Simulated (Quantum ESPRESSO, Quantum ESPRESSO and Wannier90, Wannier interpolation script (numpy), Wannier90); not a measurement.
# Strain and the Hall conductivities of AlRu

Aim: follow the Hall conductivities of AlRu as the cell is strained.

Method: PBE, plane waves, spinors with spin–orbit coupling; Wannier interpolation, in Quantum ESPRESSO and Wannier90.

**1. Set-up**

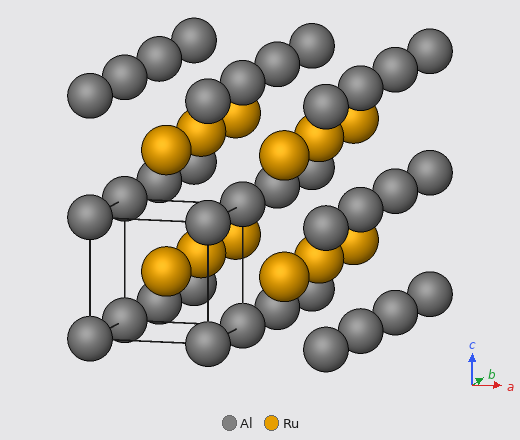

Start, viewed slightly off an axis; aluminium grey, ruthenium orange. 2×3×2 cells are drawn. Some periodic images of atoms are drawn too.

The cell is taken from the Crystallography Open Database. 

**2. SCF on spinors, Quantum ESPRESSO**

Without spin–orbit coupling the spin Hall conductivity of a non-magnetic crystal vanishes, so the run uses two-component states. It also sets the energy scale for the windows of the Wannier step.

scf.in

```
&control
  calculation = 'scf', prefix = 'w', outdir = './tmp', pseudo_dir = './pseudo'
/
&system
  ibrav = 0, nat = 2, ntyp = 2
  ecutwfc = 71
  occupations = 'smearing', smearing = 'fd', degauss = 0.003675
  nbnd = 37
  noncolin = .true., lspinorb = .true.
/
&electrons
  conv_thr = 1e-09, mixing_beta = 0.4, mixing_mode = 'plain', electron_maxstep = 100
/
CELL_PARAMETERS angstrom
 2.99160000 0.00000000 0.00000000
 0.00000000 2.99160000 0.00000000
 0.00000000 0.00000000 2.99160000
ATOMIC_SPECIES
 Al 1.0 Al.upf
 Ru 1.0 Ru.upf
ATOMIC_POSITIONS crystal
 Al 0.00000000 0.00000000 0.00000000
 Ru 0.50000000 0.50000000 0.50000000
K_POINTS automatic
 7 7 7 0 0 0
```

Launch:

```
$ OMP_NUM_THREADS=1 mpirun -n 8 pw.x -nk 8 -in scf.in > scf.out
```

Output:

```text
[excerpt: banner, timings and solver notes left out]
Program PWSCF v.7.5 starts
     bravais-lattice index     =            0
     lattice parameter (alat)  =       5.6533  a.u.
     unit-cell volume          =     180.6788 (a.u.)^3
     number of atoms/cell      =            2
     number of atomic types    =            2
     number of electrons       =        19.00
     number of Kohn-Sham states=           37
[...]
Called by electrons:
     Called by c_bands:
     Called by *egterg:
     Called by h_psi:
                                        0.00s GPU  (     118 calls)
     General routines
     Parallel routines
=------------------------------------------------------------------------------=
   JOB DONE.
=------------------------------------------------------------------------------=
=------------------------------------------------------------------------------=
   JOB DONE.
=------------------------------------------------------------------------------=
[key lines of the parts left out:]
!    total energy              =    -206.88325161 Ry
the Fermi energy is    16.2278 ev
convergence has been achieved in   8 iterations
```

The job ended after 4.5 s (8 MPI ranks of Intel Xeon at 2.60GHz (Ice Lake), shared host; 34 s of CPU time).

This step gave:

```yaml
fermi_energy: 16.23 eV
```

The run, held to time reversal, converged; its Fermi energy lies at 16.23 eV on this program's zero.

**3. Non-self-consistent run**

This interface needs every point of a uniform mesh, without symmetry, and many empty states for the outer window.

nscf.in

```
&control
  calculation = 'nscf', prefix = 'w', outdir = './tmp', pseudo_dir = './pseudo', verbosity = 'low'
/
&system
  ibrav = 0, nat = 2, ntyp = 2
  ecutwfc = 71
  occupations = 'smearing', smearing = 'fd', degauss = 0.003675
  nbnd = 62
  noncolin = .true., lspinorb = .true.
  nosym = .true., noinv = .true.
/
&electrons
  conv_thr = 1e-09, mixing_beta = 0.4, mixing_mode = 'plain', electron_maxstep = 100, diago_full_acc = .true.
/
CELL_PARAMETERS angstrom
 2.99160000 0.00000000 0.00000000
 0.00000000 2.99160000 0.00000000
 0.00000000 0.00000000 2.99160000
ATOMIC_SPECIES
 Al 1.0 Al.upf
 Ru 1.0 Ru.upf
ATOMIC_POSITIONS crystal
 Al 0.00000000 0.00000000 0.00000000
 Ru 0.50000000 0.50000000 0.50000000
K_POINTS crystal
125
 0.0000000000 0.0000000000 0.0000000000 0.00800000
 0.0000000000 0.0000000000 0.2000000000 0.00800000
 0.0000000000 0.0000000000 0.4000000000 0.00800000
 ... (the rest of the uniform mesh)
```

Launch:

```
$ OMP_NUM_THREADS=1 mpirun -n 8 pw.x -nk 8 -in nscf.in > nscf.out
```

Output:

```text
[excerpt: banner, timings and solver notes left out]
[banner, memory and clock lines left out]
     bravais-lattice index     =            0
     lattice parameter (alat)  =       5.6533  a.u.
     unit-cell volume          =     180.6788 (a.u.)^3
     number of atoms/cell      =            2
     number of atomic types    =            2
     number of electrons       =        19.00
     number of Kohn-Sham states=           62
     kinetic-energy cutoff     =      71.0000  Ry
     charge density cutoff     =     284.0000  Ry
[...]
Dense  grid:    14531 G-vectors     FFT dimensions: (  32,  32,  32)
     The potential is recalculated from file :
     ./tmp/w.save/charge-density
     Starting wfcs are   28 randomized atomic wfcs +   34 random wfcs
     Band Structure Calculation
     End of band structure calculation
     Number of k-points >= 100: set verbosity='high' to print the bands.
     the Fermi energy is    16.3419 ev
     (compare with:    16.2278 eV, computed in scf)
     XML data file, pseudopotentials, collected wavefunctions
                                        0.00s GPU  (     636 calls)
                                        0.00s GPU  (     636 calls)
```

Run time: 30 s. Hardware: 8 MPI ranks; 4 min of CPU time.

**4. Overlaps, projections and spin matrices**

Overlaps between neighbouring points give spreads and the position operator; the spin matrices serve the spin current.

pw2wan.in

```
&inputpp
  outdir = './tmp', prefix = 'w', seedname = 'w'
  write_mmn = .true., write_amn = .true., write_spn = .true., spn_formatted = .true.
/
```

Launch:

```
$ OMP_NUM_THREADS=1 mpirun -n 8 pw2wannier90.x -in pw2wan.in > pw2wannier90.out
```

Output:

```text
[excerpt: banner, timings and solver notes left out]
[banner, memory and clock lines left out]
     Reading nscf_save data
     ./tmp/w.save/
     IMPORTANT: XC functional enforced from input :
     Exchange-correlation= PBE
                           (   1   4   3   4   0   0   0)
     Any further DFT definition will be discarded
     Please, verify this is what you really want
     Reading collected, re-writing distributed wavefunctions
      Spin CASE ( non-collinear )
  Wannier mode is: standalone
  -----------------
  *** Reading nnkp
  -----------------
[...]
0.000000    0.000000    0.000000  1  1  1    1.000000
[... cut ...]
  *** Compute  A projections
  Number of local k points =      125
  AMN calculated
  ---------------
  *** Compute  M
  ---------------
  Number of local k points =      125
  MMN calculated
  ------------------
  *** Compute  Spin
  ------------------
  Number of local k points =      125
  SPIN calculated
  *** Orbital terms are not computed
  *** SHC terms are not computed
  ----------------
  *** Write bands
  ----------------
  *** Plot info is not printed
  *** Parity info is not printed
  ------------
  *** Stop pp
  ------------
     Internal routines:
     Internal routines:
```

Run time: 12 s. Hardware: 8 MPI ranks; 93 s of CPU time.

**5. Subspace and localisation**

Wannier90 first disentangles the subspace, then fixes the gauge.

w.win

```
num_wann = 26
num_bands = 54
exclude_bands = 1-8
dis_win_max = 52.15
dis_froz_max = 19.23
dis_num_iter = 200
dis_conv_tol = 1e-7
dis_mix_ratio = 0.8
num_iter = 200
conv_tol = 1e-6
conv_window = 4
num_print_cycles = 50
guiding_centres = true
spinors = true
spn_formatted = true
write_u_matrices = true
begin projections
f=0.000000,0.000000,0.000000:s;p
f=0.500000,0.500000,0.500000:s;p;d
end projections
begin unit_cell_cart
ang
 2.99160000 0.00000000 0.00000000
 0.00000000 2.99160000 0.00000000
 0.00000000 0.00000000 2.99160000
end unit_cell_cart
begin atoms_frac
Al 0.00000000 0.00000000 0.00000000
Ru 0.50000000 0.50000000 0.50000000
end atoms_frac
mp_grid = 5 5 5
begin kpoints
 0.0000000000 0.0000000000 0.0000000000
 0.0000000000 0.0000000000 0.2000000000
 0.0000000000 0.0000000000 0.4000000000
 ... (the rest of the uniform mesh)
end kpoints
```

Launch:

```
$ OMP_NUM_THREADS=1 mpirun -n 8 wannier90.x w > wannier90.out
```

Output:

```text
[excerpt: banners, tables of k-points and intermediate centres left out]
                                    SYSTEM
                                    ------
                              Lattice Vectors (Ang)
                    a_1     2.991600   0.000000   0.000000
                    a_2     0.000000   2.991600   0.000000
                    a_3     0.000000   0.000000   2.991600
                   Unit Cell Volume:      26.77383  (Ang^3)
                        Reciprocal-Space Vectors (Ang^-1)
                    b_1     2.100276   0.000000   0.000000
[...]
 All done: wannier90 exiting
```

This step gave:

* gauge-invariant spread: 23.06 Å²
* diagonal spread: 0.01039 Å²
* off-diagonal spread: 6.714 Å²
* total spread: 29.78 Å²

Interpolated by postw90 (geninterp) along a path through the zone, the model misses the run's bands near the Fermi energy by 10 meV r.m.s. (48 meV at most).

**6. Interpolation on dense meshes**

Now the model is summed over the zone. Several meshes show the convergence; the finer ones use the symmetry of the state to skip equivalent points.

A script takes Wannier90's subspace and gauge as they are, with no iterations of its own, and reads the exact spin matrices. Pairs of states closer than 0.02 eV are damped in the spin and orbital sums (the key broadening serves the optics alone). Meshes are rounded to multiples of the Wannier mesh, and the results are averaged over the point group, which imposes its zeros and equalities. The key l_leaves_out drops the listed p shells from the orbital operator. 

berry.in

```
seed = w
model = wannier90
reduce_mesh = true
fermi_energy = 16.22778
temperature = 300
threads = 8
electrons = 11
meshes = 35 35 35  70 70 70  105 105 105
outer_window = 6.33 52.15
frozen_window = 6.33 19.23
l_leaves_out = 4  # p shells of the metals
broadening = 0.05
```

Launch:

```
$ python berry.py berry.in
```

Output:

```text
Wannier interpolation of Berry-phase quantities

 bands 54, functions 26, k-points 125 (5 5 5), neighbours 6
 states in the outer window: 48 to 52; frozen: 12 to 14
 subspace: Omega_I = 23.0568 A^2 [...]; least singular value of the projections 1.75e-01; [...]; share on the trial orbitals 0.9767
 total spread 29.7809 A^2
   n      centre (A)                     spread (A^2)
   1   -0.0017    0.4032   -0.3673     1.2007
   2   -0.1577    0.2360   -0.4680     1.1963
   3    0.2552   -0.4370   -0.2034     1.1995
   4   -0.2104    0.2657    0.4307     1.1958
   5   -0.5145   -0.1321    0.1188     1.2034
   6    0.5448    0.0103    0.0297     1.2023
[...]
sums are averaged over 96 operations of the point group (48 with time reversal)
 Fermi level of the model for 11 electrons at 300 K: 16.2085 eV (-19 meV from the typed one)
 model ready after 4 s

 anomalous Hall conductivity at the Fermi level (S/cm)
   mesh            T = 0: yz          zx          xy    |  T: yz          zx          xy       seconds   points summed
   35   35   35          0.0         0.0         0.0  |         0.0         0.0         0.0       8.0     42875
   70   70   70          0.0         0.0         0.0  |         0.0         0.0         0.0       3.2     15000
  105  105  105          0.0         0.0         0.0  |         0.0         0.0         0.0       6.6     35750
 mesh 35 35 35: spin Hall z:xy x:yz y:zx     108.2     108.2     108.2; orbital     988.1     988.1     988.1; Nernst   0.000   0.000   0.000
 mesh 70 70 70: spin Hall z:xy x:yz y:zx     108.1     108.1     108.1; orbital     977.9     977.9     977.9; Nernst   0.000   0.000   0.000
 mesh 105 105 105: spin Hall z:xy x:yz y:zx     106.6     106.6     106.6; orbital     978.5     978.5     978.5; Nernst   0.000   0.000   0.000
 largest part removed by the averaging on the shifted mesh 35 35 35 (noise of model and mesh): ahc 4, shc 11, ohc 42

 at the Fermi level, T = 300 K: states below 11.000, density of states 1.619 /eV a cell
[...]
plasma energies xx yy zz (eV):    7.648    7.648    7.648
[...]
spin Hall conductivity ((hbar/e) S/cm); rows current, columns field
   x         0.0        0.0        0.0
             0.0        0.0      106.6
             0.0     -106.6        0.0
   y         0.0        0.0     -106.6
             0.0        0.0        0.0
           106.6        0.0        0.0
   z         0.0      106.6        0.0
          -106.6        0.0        0.0
             0.0        0.0        0.0
 orbital (atom-centred) Hall conductivity ((hbar/e) S/cm); rows current, columns field
   x         0.0        0.0        0.0
             0.0        0.0      978.5
             0.0     -978.5        0.0
   y         0.0        0.0     -978.5
             0.0        0.0        0.0
           978.5        0.0        0.0
   z         0.0      978.5        0.0
          -978.5        0.0        0.0
             0.0        0.0        0.0
[...]
done after 22 s
```

Wall time 22 s (8 threads); peak memory 0.4 GiB; 2.5 min of CPU time.

The model follows the run's bands within 1.5 eV of the Fermi energy to 10 meV r.m.s. and 48 meV at worst, inside the 50 and 400 meV that were set as limits.

On the meshes from coarse to fine the spin Hall component z:xy at 300 K reads 108, 108 and 107 (hbar/e) S/cm. The last step changes it by about 1 %, so at the Fermi energy the sum has settled for this model.

T = 300 K, mesh [105, 105, 105]. Table of spin Hall conductivity, z:xy = x:yz = y:zx by shift of the Fermi energy, zero at the neutral filling:

```csv
shift of the Fermi energy (eV),"spin Hall conductivity, z:xy = x:yz = y:zx ((hbar/e) S/cm)"
-1.50,-869
-1.25,-981
-1.00,-365
-0.75,-179
-0.50,26.6
-0.25,145
0.00,107
0.25,48.4
0.50,15.7
0.75,0.8
1.00,-4.2
1.25,4.9
1.50,57.5
```

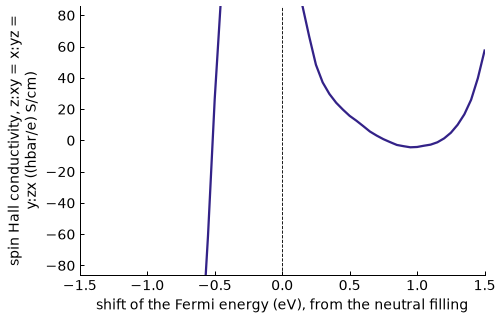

Spin Hall conductivity, z:xy = x:yz = y:zx against shift of the Fermi energy.

**7. SCF on spinors, Quantum ESPRESSO**

The cell is changed (volume strain -0.060, counted from the unstrained cell), and the chain is run anew.

The cell differs from the one that the last finished run ended in (a 2.992 → 2.931 Å, b 2.992 → 2.931 Å, c 2.992 → 2.931 Å).

scf.in, as its differences from that of step 2:

```diff
@@ -14,5 +14,5 @@
 CELL_PARAMETERS angstrom
- 2.99160000 0.00000000 0.00000000
- 0.00000000 2.99160000 0.00000000
- 0.00000000 0.00000000 2.99160000
+ 2.93052980 0.00000000 0.00000000
+ 0.00000000 2.93052980 0.00000000
+ 0.00000000 0.00000000 2.93052980
 ATOMIC_SPECIES
```

Launch:

```
$ OMP_NUM_THREADS=1 mpirun -n 8 pw.x -nk 8 -in scf.in > scf.out
```

Output:

```text
[excerpt: banner, timings and solver notes left out]
[banner, memory and clock lines left out]
     bravais-lattice index     =            0
     lattice parameter (alat)  =       5.5379  a.u.
     unit-cell volume          =     169.8381 (a.u.)^3
     number of atoms/cell      =            2
     number of atomic types    =            2
     number of electrons       =        19.00
     number of Kohn-Sham states=           37
[...]
The total energy is F=E-TS. E is the sum of the following terms:
     one-electron contribution =     -64.61839712 Ry
     hartree contribution      =      44.04330873 Ry
     xc contribution           =     -36.62749311 Ry
     ewald contribution        =    -149.67223613 Ry
     convergence has been achieved in   8 iterations
     XML data file, charge density, pseudopotentials, collected wavefunctions
                                        0.00s GPU  (     110 calls)
                                        0.00s GPU  (     110 calls)
[key lines of the parts left out:]
!    total energy              =    -206.87594465 Ry
the Fermi energy is    17.4742 ev
```

The job ended after 4.6 s (8 MPI ranks).

This step gave:

* Fermi energy: 17.47 eV

The run, held to time reversal, converged; its Fermi energy lies at 17.47 eV on this program's zero.

**8. Wannier90**

Wannier90 is run for this member, with up to 200 localisation steps.

w.win, as its differences from that of step 5:

```diff
@@ -3,4 +3,4 @@
 exclude_bands = 1-8
-dis_win_max = 52.15
-dis_froz_max = 19.23
+dis_win_max = 54.94
+dis_froz_max = 20.47
 dis_num_iter = 200
@@ -22,5 +22,5 @@
 ang
- 2.99160000 0.00000000 0.00000000
- 0.00000000 2.99160000 0.00000000
- 0.00000000 0.00000000 2.99160000
+ 2.93052980 0.00000000 0.00000000
+ 0.00000000 2.93052980 0.00000000
+ 0.00000000 0.00000000 2.93052980
 end unit_cell_cart
```

Launch:

```
$ OMP_NUM_THREADS=1 mpirun -n 8 wannier90.x w > wannier90.out
```

Output:

```text
[excerpt: banners, tables of k-points and intermediate centres left out]
                                    SYSTEM
                                    ------
                              Lattice Vectors (Ang)
                    a_1     2.930530   0.000000   0.000000
                    a_2     0.000000   2.930530   0.000000
                    a_3     0.000000   0.000000   2.930530
                   Unit Cell Volume:      25.16740  (Ang^3)
                        Reciprocal-Space Vectors (Ang^-1)
                    b_1     2.144044   0.000000   0.000000
[...]
 All done: wannier90 exiting
```

Numbers from this step:

```
gauge-invariant spread : 22.66 Å²
diagonal spread        : 0.008580 Å²
off-diagonal spread    : 6.542 Å²
total spread           : 29.21 Å²
```

Interpolated by postw90 (geninterp) along a path through the zone, the model misses the run's bands near the Fermi energy by 12 meV r.m.s. (49 meV at most).

(Continued in part 2 of 2.)

[Logs and program files are shortened in this print: banners, set-up blocks, solver, clock and traceback lines can be left out without a mark of their own.]

[Logs are printed without paths, hosts, clocks, repeated set-up lines and the standing remarks that a program may print on its own settings, such as how far it seeks lower states.]

[Hosts, paths, dates, database ids (printed as entryN), source tags and the programs' standing remarks are cut or masked in the printed files.]

[Where a cell is said to come from a database of computed structures, the database is the Materials Project.]

[Lattice constants of own cells that a recipe calls measured were typed without a cited source.]
